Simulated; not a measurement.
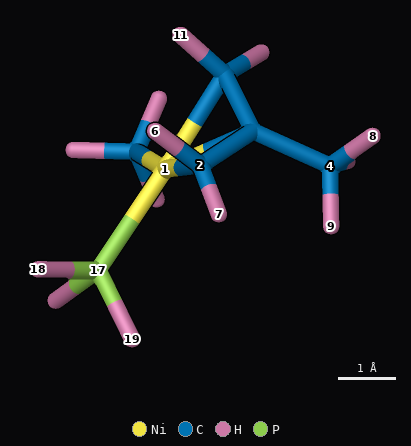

Figure 1. The input geometry (stick view, seen at a tilt; atoms are numbered from 1 in the order of the input). Sticks mark near contacts. Bond lengths as drawn: C–C 1.41 to 1.50 Å, C–H 1.09 to 1.11 Å, C–Ni 1.93 to 2.04 Å, H–P 1.42 Å and Ni–P 2.14 Å.

# Run report: C₅H₁₃NiP, single-point calculation

C₅H₁₃NiP (Ni(methallyl)Me(PH3)), computed with RKS CAM-B3LYP-d3bjatm/def2-mTZVPP.

The geometry comes from this level: PBE0-D4/def2-SVP. Figures and captions count atoms from 1; the log counts them from 0 in places.

**Input**
```yaml
crystal:
  periodic: [false, false, false]
  atoms:
    - {symbol: Ni, position_ang: [0.132900, 0.361986, -0.396434]}
    - {symbol: C, position_ang: [-1.126119, 0.633901, 1.181976]}
    - {symbol: C, position_ang: [-0.018064, -0.175071, 1.513820]}
    - {symbol: C, position_ang: [-0.201214, -1.630208, 1.841307]}
    - {symbol: C, position_ang: [1.266623, 0.342585, 1.228572]}
    - {symbol: H, position_ang: [-1.065132, 1.721487, 1.314582]}
    - {symbol: H, position_ang: [-2.133988, 0.216014, 1.277237]}
    - {symbol: H, position_ang: [-0.201597, -1.764280, 2.935699]}
    - {symbol: H, position_ang: [-1.156784, -2.017470, 1.458574]}
    - {symbol: H, position_ang: [0.615509, -2.241991, 1.431608]}
    - {symbol: H, position_ang: [1.467891, 1.413307, 1.355313]}
    - {symbol: H, position_ang: [2.141265, -0.305635, 1.327787]}
    - {symbol: C, position_ang: [1.601586, 0.210620, -1.641943]}
    - {symbol: H, position_ang: [1.625374, 1.070454, -2.338631]}
    - {symbol: H, position_ang: [1.468912, -0.694292, -2.265937]}
    - {symbol: H, position_ang: [2.597426, 0.142601, -1.177174]}
    - {symbol: P, position_ang: [-1.368226, 0.605327, -1.896311]}
    - {symbol: H, position_ang: [-2.101418, 1.823889, -1.926844]}
    - {symbol: H, position_ang: [-2.494962, -0.263162, -1.941044]}
    - {symbol: H, position_ang: [-1.049982, 0.549928, -3.282156]}
basis:
  gaussian: {orbitals: def2-mTZVPP}
hamiltonian: {xc: {name: CAM-B3LYP}, dispersion: d3bjatm}
scf: {omitted_lower_state_checks: [starts]}
output: {forces: true}
```

Hardware: 4 threads of Arm Neoverse N1, 15 GiB of memory available, shared host.

Run as:
```bash
dft run in.yaml --threads 4 --pin off --events-out ev --progress --plain --max-ram 8704MiB
```

**Output**
```
Functional definition: CAM-B3LYP
  name "CAM-B3LYP"
  cite "Yanai, Tew & Handy, Chem. Phys. Lett. 393, 51 (2004) doi:10.1016/j.cplett.2004.06.011"
  cite "Iikura, Tsuneda, Yanai & Hirao, J. Chem. Phys. 115, 3540 (2001) doi:10.1063/1.1383587"
  cite "Becke, Phys. Rev. A 38, 3098 (1988) doi:10.1103/PhysRevA.38.3098"
  cite "Lee, Yang & Parr, Phys. Rev. B 37, 785 (1988) doi:10.1103/PhysRevB.37.785"
  cite "Vosko, Wilk & Nusair, Can. J. Phys. 58, 1200 (1980) doi:10.1139/p80-159"
  parameter alpha = 0.19
  parameter beta = 0.46
  parameter omega = 0.33/bohr
  parameter ac = 0.81
  # Exact exchange under (alpha + beta erf(omega r))/r, Becke's under what is left of 1/r.
  exchange = (1 - alpha - beta)*b88_x + beta*b88_x_sr(omega) + alpha*exact_x + beta*exact_x_lr(omega)
  correlation = (1 - ac)*vwn5_c + ac*lyp_c
these checks for a lower state are left out or cut short: starts
2117 factors; integrals over basis functions are off by at most 1.5e-3 eV
592 factors; integrals over basis functions are off by at most 8.9e-6 eV
mean field evaluation 1: about -55711.8589 eV, gradient 1.1e2 eV
mean field evaluation 2: about -54978.8185 eV, gradient 5.4e2 eV
mean field evaluation 4: about -55727.3699 eV, gradient 4.3e1 eV
mean field evaluation 8: about -55730.2898 eV, gradient 6.3e-1 eV
mean field evaluation 16: about -55730.6109 eV, gradient 8.0e-3 eV
mean field -55730.61090785 eV, -2048.0621752988 hartree, gradient 7.5e-5 eV, S^2 0.000000; 0 other end points of the search recorded, 0 dependent functions left out
the calculation of the forces begins
reference -55730.61107369 eV, -2048.0621813930 hartree; 43, 43 occupied and 177, 177 virtual orbitals, 2117 factors
Total energy: -55731.07571735 eV, -2048.0792567329 hartree
Atom 0 at     0.132900     0.361986    -0.396434 Å, force     0.034059     0.052440    -0.259434 eV/Å
Atom 1 at    -1.126119     0.633901     1.181976 Å, force    -0.054274    -0.033235     0.353792 eV/Å
Atom 2 at    -0.018064    -0.175071     1.513820 Å, force     0.003000     0.351416     0.167066 eV/Å
Atom 3 at    -0.201214    -1.630208     1.841307 Å, force    -0.033942    -0.311866     0.080807 eV/Å
Atom 4 at     1.266623     0.342585     1.228572 Å, force     0.072946    -0.054497     0.267716 eV/Å
Atom 5 at    -1.065132     1.721487     1.314582 Å, force    -0.004113    -0.368011    -0.059001 eV/Å
Atom 6 at    -2.133988     0.216014     1.277237 Å, force     0.358714     0.124716    -0.038538 eV/Å
Atom 7 at    -0.201597    -1.764280     2.935699 Å, force    -0.001045     0.054408    -0.310702 eV/Å
Atom 8 at    -1.156784    -2.017470     1.458574 Å, force     0.263554     0.118411     0.095540 eV/Å
Atom 9 at     0.615509    -2.241991     1.431608 Å, force    -0.223749     0.181343     0.102986 eV/Å
Atom 10 at     1.467891     1.413307     1.355313 Å, force    -0.083182    -0.353799    -0.051376 eV/Å
Atom 11 at     2.141265    -0.305635     1.327787 Å, force    -0.315725     0.214991    -0.043228 eV/Å
Atom 12 at     1.601586     0.210620    -1.641943 Å, force     0.456398    -0.030312    -0.397670 eV/Å
Atom 13 at     1.625374     1.070454    -2.338631 Å, force    -0.021443    -0.254458     0.230940 eV/Å
Atom 14 at     1.468912    -0.694292    -2.265937 Å, force     0.019117     0.266170     0.213861 eV/Å
Atom 15 at     2.597426     0.142601    -1.177174 Å, force    -0.329450     0.018309    -0.143131 eV/Å
Atom 16 at    -1.368226     0.605327    -1.896311 Å, force    -0.508963     0.080121    -0.561930 eV/Å
Atom 17 at    -2.101418     1.823889    -1.926844 Å, force     0.156603    -0.213430     0.031117 eV/Å
Atom 18 at    -2.494962    -0.263162    -1.941044 Å, force     0.232414     0.149352     0.044687 eV/Å
Atom 19 at    -1.049982     0.549928    -3.282156 Å, force    -0.020919     0.007932     0.276496 eV/Å
Dipole moment:    -0.580094    -0.015976    -0.027494 e Å
Checks for a lower state left out: starts
```

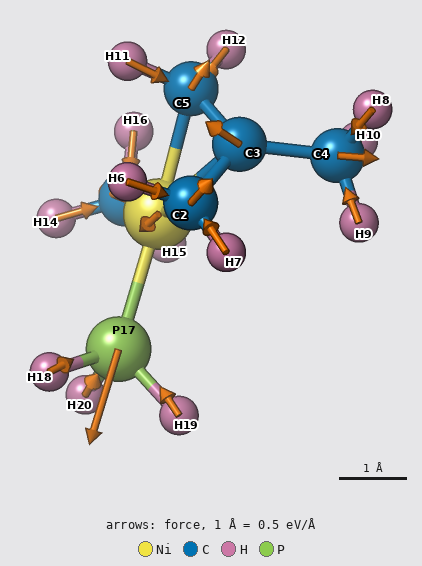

Figure 2. Forces on the atoms as orange arrows (ball-and-stick view, seen at a tilt; atoms are numbered from 1 in the order of the input). The largest act on P17 (0.76 eV/Å); C13 (0.61 eV/Å); C3 (0.39 eV/Å); H7, H12 (0.38 eV/Å), among others. The geometry is not a stationary point of this energy.

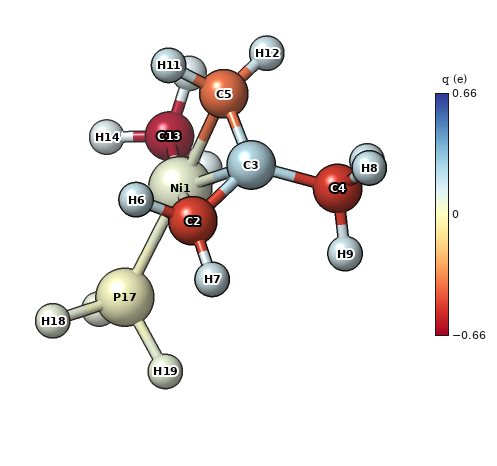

Figure 3. Mulliken charges, as the colour of each atom (ball-and-stick view, seen at a tilt; atoms are numbered from 1 in the order of the input). By element: Ni +0.05, C −0.63 to +0.22, H +0.07 to +0.17 and P +0.01 e.

**Summary**

- outcome: converged
- total energy: −55731.0757 eV
- mean-field energy: −55730.6111 eV
- dispersion energy: −0.4646 eV
- SCF solution under orbital rotations: stable
- largest force (length of the vector): 0.762 eV/Å
- dipole moment: 2.79 D
- wall time: 16 s (CPU time 57 s)
- peak memory: 0.97 GiB
